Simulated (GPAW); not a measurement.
**ZnO (zincite): second-harmonic generation and kin**

Aim: the second-order susceptibility of ZnO (zincite), which has no centre of inversion.

Method: DFT, PBE, plane-wave PAW (GPAW data sets), scalar-relativistic, independent-particle second-harmonic generation, in GPAW 26.7.0.

### 1. The starting structure

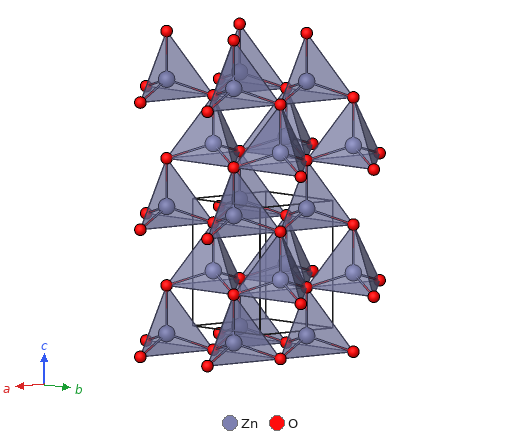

The starting structure, seen from a free direction (zinc blue, oxygen red). 2×2×2 cells are drawn. Some periodic images of atoms are drawn too.

### 2. Ground state

First the ground state: is it a metal or has it a gap?

This step: DFT, PBE, plane-wave PAW (GPAW data sets), scalar-relativistic, ground state (GPAW 26.7.0).

The input, gs.py:

```python
from ase import Atoms
from ase.dft.bandgap import bandgap
from gpaw import GPAW, PW, FermiDirac

atoms = Atoms(['Zn', 'Zn', 'O', 'O'],
              cell=[[3.24930800, 0.00000000, 0.00000000],
                    [-1.62465400, 2.81398327, 0.00000000],
                    [0.00000000, 0.00000000, 5.20570900]],
              scaled_positions=[[0.66666667, 0.33333333, 0.00000000],
                                [0.33333333, 0.66666667, 0.50000000],
                                [0.33333333, 0.66666667, 0.87901000],
                                [0.66666667, 0.33333333, 0.37901000]],
              pbc=[True, True, True])
atoms.calc = GPAW(mode=PW(400), xc='PBE', kpts={'size': (8, 8, 5), 'gamma': True},
                  occupations=FermiDirac(0.05), maxiter=150, txt='gs.txt')
print('energy (eV)', atoms.get_potential_energy())
print('Fermi level (eV)', atoms.calc.get_fermi_level())
print('valence electrons', atoms.calc.get_number_of_electrons())
print('gap (eV)', bandgap(atoms.calc, output=None)[0])
print('direct gap (eV)', bandgap(atoms.calc, direct=True, output=None)[0])
atoms.calc.write('gs.gpw')
```

Launch:

```
$ OMP_NUM_THREADS=1 python gs.py
```

Numbers of over 12 decimals in the logs are rounded to 6 here.

Log:

```text
__  _  _
 | _ |_)|_||  |
 |__||  | ||/\| - 26.7.0

Versions:
  Python: 3.12.14
  ASE:    3.29.0
  Numpy:  2.5.5
  Scipy:  1.18.1
  Libxc:  7.0.0

Input parameters:
  mode=PW(ecut=400.0),
  kpts=MonkhorstPack(size=(8, 8, 5), gamma=True),
  maxiter=150,
  occupations=Occupations(name='fermi-dirac', width=0.05, fixmagmom=False),
  xc=XC(name='PBE')

Diagonalizing LCAO Hamiltonian
Converting LCAO to pw mode

        O

[...]
|         10 |        -0.333 |     2.000 |
|         11 |        -0.333 |     2.000 |
[...]
|         24 |        18.073 |     0.000 |
|         25 |        18.077 |     0.000 |

Gap: 0.638 eV
Transition (v -> c):
  (s=0, k=0, n=17, [0.00, 0.00, 0.00]) -> (s=0, k=0, n=18, [0.00, 0.00, 0.00])
No difference between direct/indirect transitions

--- standard output ---
energy (eV) -14.724783
Fermi level (eV) 4.338999
valence electrons 36.0
gap (eV) 0.637992
direct gap (eV) 0.637992
[key lines of the parts left out:]
Converged in 10 steps
Free energy:     -14.724792
dipole moment: (-0.000222, 0.000128, -8.203549)  # |e|*Ang
```

Run time: 30 s. Hardware: 1 thread of Arm Neoverse V2, shared host; peak memory 0.18 GiB.

Read-outs, printed or worked out from the files:

| Item | Value |
| --- | --- |
| energy | -14.72 eV |
| Fermi energy | 4.339 eV |
| gap on the k-mesh | 0.6380 eV |
| direct gap on the mesh | 0.6380 eV |
| electrons | 36 |

There is a gap, 0.64 eV on this mesh (points off the mesh can give less).

### 3. Momentum matrix elements

Second-order sums need momentum matrix elements between all pairs of bands on a mesh that isn't folded by the point group.

This step: DFT, PBE, plane-wave PAW (GPAW data sets), scalar-relativistic, bands at fixed density, momentum matrix elements (GPAW 26.7.0).

The input, nlo.py:

```python
from ase.dft.bandgap import bandgap
from gpaw import GPAW, FermiDirac
from gpaw.nlopt.matrixel import make_nlodata

calc = GPAW('gs.gpw').fixed_density(kpts={'size': (12, 12, 6), 'gamma': True}, nbands=40, convergence={'bands': 34},
                                    occupations=FermiDirac(0.001), symmetry={'point_group': False, 'time_reversal': True}, txt='nlo.txt')
print('gap (eV)', bandgap(calc, output=None)[0])
print('direct gap (eV)', bandgap(calc, direct=True, output=None)[0])
calc.write('nlo.gpw', mode='all')
make_nlodata('nlo.gpw', ni=6, nf=34).write('mml.npz')
```

Launch:

```
$ OMP_NUM_THREADS=1 python nlo.py
```

Log:

```text
Diagonalizing LCAO Hamiltonian
Converting LCAO to pw mode
convergence criteria:
- Maximum integral of absolute [eigenst]ate change: 4e-08 eV^2 / valence electron
maximum number of iterations: 150

SCF iterations
|iter     |      energy | eigst |  dens |
|iter:   1||             | +2.94 |       |
|iter:   2||             | +2.09 |       |
|iter:   3||             | +1.60 |       |
[...]
|iter:  22||             | -6.57 |       |
|iter:  23||             | -7.01 |       |
|iter:  24||             | -7.40c|       |
SCF steps: 24
  __  _  _
 | _ |_)|_||  |
[...]
Timing:                                       incl.     excl.
--------------------------------------------------------------------
Compute the momentum matrix elements:        10.189     0.008   0.1% |
 Contribution from PAW corrections:           6.123     6.123  60.1% |-----------------------|
 Contribution from pseudo wave functions:     4.058     4.058  39.8% |---------------|
Get energies and fermi levels:                0.001     0.001   0.0% |
Other:                                        0.000     0.000   0.0% |
--------------------------------------------------------------------
Total:                                                 10.190 100.0%
```

Run time: 8.1 min. Hardware: 1 thread; peak memory 0.56 GiB.

### 4. Second-harmonic generation

χ(2) couples two photons to one and vanishes in a crystal with a centre of inversion.

This step: DFT, PBE, plane-wave PAW (GPAW data sets), scalar-relativistic, independent-particle second-harmonic generation (GPAW 26.7.0).

The input, shg.py:

```python
import numpy as np
from gpaw.mpi import world
from gpaw.nlopt.basic import NLOData
from gpaw.nlopt.shg import get_shg

nlodata = NLOData.load('mml.npz', comm=world)
w = np.linspace(0.05, 6, 121)
for pol in ['xxz', 'zxx', 'zzz']:
    x = get_shg(nlodata, freqs=w, eta=0.1, pol=pol, eshift=1.0, gauge='lg', out_name=f'shg_{pol}.npy')
    np.savetxt(f'shg_{pol}.txt', np.c_[w, x[1].real * 1e12, x[1].imag * 1e12], fmt='%.5g', header='eV, Re and Im chi(2) in pm/V')
```

Launch:

```
$ OMP_NUM_THREADS=1 python shg.py
```

Log:

```text

--- standard output ---
Calculating SHG spectrum (in 1 cores).
Calculation in the lg gauge for element xxz.
At least 93.88 MB of memory is required.
84.624959s |----------------------------------------| Time: 42.195s
Timing:                                   incl.     excl.
----------------------------------------------------------------
Compute generalized derivative:           0.076     0.076   0.2% |
Gather data from cores:                   0.000     0.000   0.0% |
Load and distribute the data:             0.001     0.001   0.0% |
[...]
Timing:                                   incl.     excl.
----------------------------------------------------------------
Compute generalized derivative:           0.024     0.024   0.1% |
Gather data from cores:                   0.000     0.000   0.0% |
Load and distribute the data:             0.000     0.000   0.0% |
Position matrix elements calculation:     0.017     0.017   0.0% |
Sum over bands:                          42.153    42.153  99.9% |---------------------------------------|
Other:                                    0.005     0.005   0.0% |
----------------------------------------------------------------
Total:                                             42.199 100.0%
```

Elapsed: 2.1 min, on 1 thread; peak memory 0.11 GiB.

This step gave:

- largest chi(2) component at low energy: 51.09 pm/V
- largest chi(2) at a resonance: 209.7 pm/V

The |χ(2)(−2ω;ω,ω)| by pump photon energy:

| pump photon energy (eV) | xxz (pm/V) | zxx (pm/V) | zzz (pm/V) |
| --- | --- | --- | --- |
| 0.25 | 15.8 | 55.9 | 3.08 |
| 0.50 | 23.2 | 78.6 | 3.42 |
| 0.75 | 58.3 | 182 | 4.26 |
| 1.00 | 35.1 | 94.8 | 8.26 |
| 1.25 | 14.6 | 48.0 | 7.64 |
| 1.50 | 3.08 | 4.49 | 24.0 |
| 1.75 | 13.8 | 21.4 | 28.4 |
| 2.00 | 5.21 | 15.0 | 9.31 |
| 2.25 | 4.25 | 10.9 | 20.5 |
| 2.50 | 5.91 | 1.38 | 17.6 |
| 2.75 | 5.83 | 5.39 | 17.0 |
| 3.00 | 4.69 | 1.70 | 24.3 |
| 3.25 | 6.19 | 1.13 | 14.5 |
| 3.50 | 4.48 | 5.19 | 25.3 |
| 3.75 | 7.44 | 2.14 | 21.8 |
| 4.00 | 6.74 | 11.9 | 21.2 |
| 4.25 | 8.57 | 7.09 | 26.3 |
| 4.50 | 8.94 | 7.33 | 31.7 |
| 4.75 | 13.6 | 13.0 | 30.6 |
| 5.00 | 12.0 | 5.25 | 39.3 |
| 5.25 | 11.4 | 16.8 | 33.7 |
| 5.50 | 16.6 | 9.46 | 47.2 |
| 5.75 | 2.52 | 3.19 | 23.1 |
| 6.00 | 21.5 | 15.0 | 9.56 |

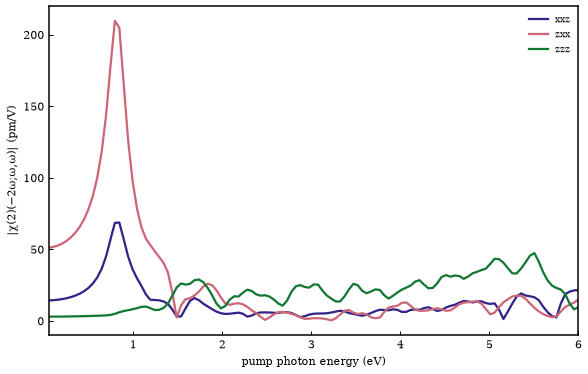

|χ(2)(−2ω;ω,ω)| against pump photon energy.

### 5. Scissors in SHG of 2 eV

The gap is opened by hand; the transitions move up and the static response falls.

The input, shg.py:

```python
import numpy as np
from gpaw.mpi import world
from gpaw.nlopt.basic import NLOData
from gpaw.nlopt.shg import get_shg

nlodata = NLOData.load('mml.npz', comm=world)
w = np.linspace(0.05, 6, 121)
for pol in ['xxz', 'zxx']:
    x = get_shg(nlodata, freqs=w, eta=0.15, pol=pol, eshift=2.0, gauge='lg', out_name=f'shg_{pol}.npy')
    np.savetxt(f'shg_{pol}.txt', np.c_[w, x[1].real * 1e12, x[1].imag * 1e12], fmt='%.5g', header='eV, Re and Im chi(2) in pm/V')
```

Launch:

```
$ OMP_NUM_THREADS=1 python shg.py
```

Log:

```text

--- standard output ---
Calculating SHG spectrum (in 1 cores).
Calculation in the lg gauge for element xxz.
At least 93.88 MB of memory is required.
84.768411s |----------------------------------------| Time: 42.292s
Timing:                                   incl.     excl.
----------------------------------------------------------------
Compute generalized derivative:           0.075     0.075   0.2% |
Gather data from cores:                   0.000     0.000   0.0% |
Load and distribute the data:             0.001     0.001   0.0% |
[...]
Timing:                                   incl.     excl.
----------------------------------------------------------------
Compute generalized derivative:           0.075     0.075   0.2% |
Gather data from cores:                   0.000     0.000   0.0% |
Load and distribute the data:             0.000     0.000   0.0% |
Position matrix elements calculation:     0.026     0.026   0.1% |
Sum over bands:                          42.125    42.125  99.7% |---------------------------------------|
Other:                                    0.007     0.007   0.0% |
----------------------------------------------------------------
Total:                                             42.234 100.0%
```

Run time: 85 s. Hardware: 1 thread; peak memory 0.11 GiB.

Read-outs, printed or worked out from the files:

* largest chi(2) component at low energy: 18.72 pm/V
* largest chi(2) at a resonance: 80.06 pm/V

The |χ(2)(−2ω;ω,ω)| by pump photon energy:

| pump photon energy (eV) | xxz (pm/V) | zxx (pm/V) |
| --- | --- | --- |
| 0.5 | 4.41 | 21.6 |
| 1.0 | 9.81 | 39.5 |
| 1.5 | 17.6 | 48.3 |
| 2.0 | 5.69 | 4.51 |
| 2.5 | 3.38 | 7.03 |
| 3.0 | 4.79 | 4.27 |
| 3.5 | 5.17 | 0.324 |
| 4.0 | 3.90 | 2.96 |
| 4.5 | 4.60 | 8.68 |
| 5.0 | 8.05 | 4.66 |
| 5.5 | 8.75 | 9.45 |
| 6.0 | 8.52 | 6.54 |

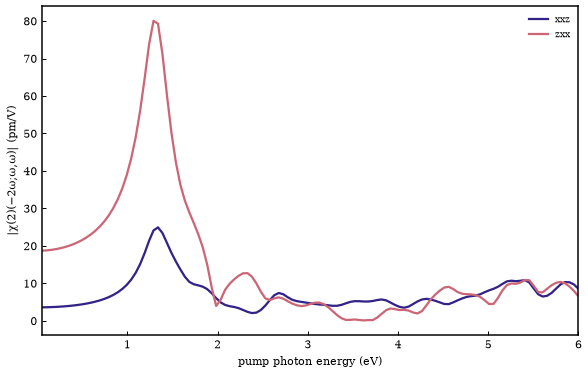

|χ(2)(−2ω;ω,ω)| against pump photon energy.

The low-energy χ(2) zxx goes from 51.1 to 18.7 pm/V, at about the same cost with the bands' step included (this step alone took 85 s, against 2.1 min).

### 6. Summary of results

| Quantity | Value |
| --- | --- |
| largest chi(2) component at low energy (second-harmonic generation, zxx, scissors 1 eV) | 51.1 pm/V |
| largest chi(2) component at low energy (scissors in SHG of 2 eV, zxx) | 18.7 pm/V |

What this shows: χ(2) at low energy, read on the largest component that both runs hold, moves in “scissors in SHG of 2 eV” (-63 %). The largest component at low energy is 51.1 pm/V with a scissors shift of 1 eV; the highest resonance of the components run reaches 210 pm/V on the program's fine grid, a height that hangs on mesh and broadening. Heights and fine structure depend on the k-mesh and the broadening typed. These are independent-particle sums without local fields or excitons; the scissors shift is typed, and χ(2) falls as the gap grows. Far below the gap xxz and zxx should agree (Kleinman symmetry); they don't here, so these values are doubtful. Second-order sums converge slowly in k, and this mesh is coarse, so single components can be off by a large factor. Besides steps told in other documents, this task had 1 run with a known fault of program or setting; those not told in a step above aren't shown.

[Machine, clock and banner lines and Python warnings are left out of the logs.]

[Logs are printed without paths, hosts, clocks, repeated set-up lines and the standing remarks that a program may print on its own settings, such as how far it seeks lower states.]

[Hosts, paths, dates, database ids (printed as entryN), source tags and the programs' standing remarks are cut or masked in the printed files.]
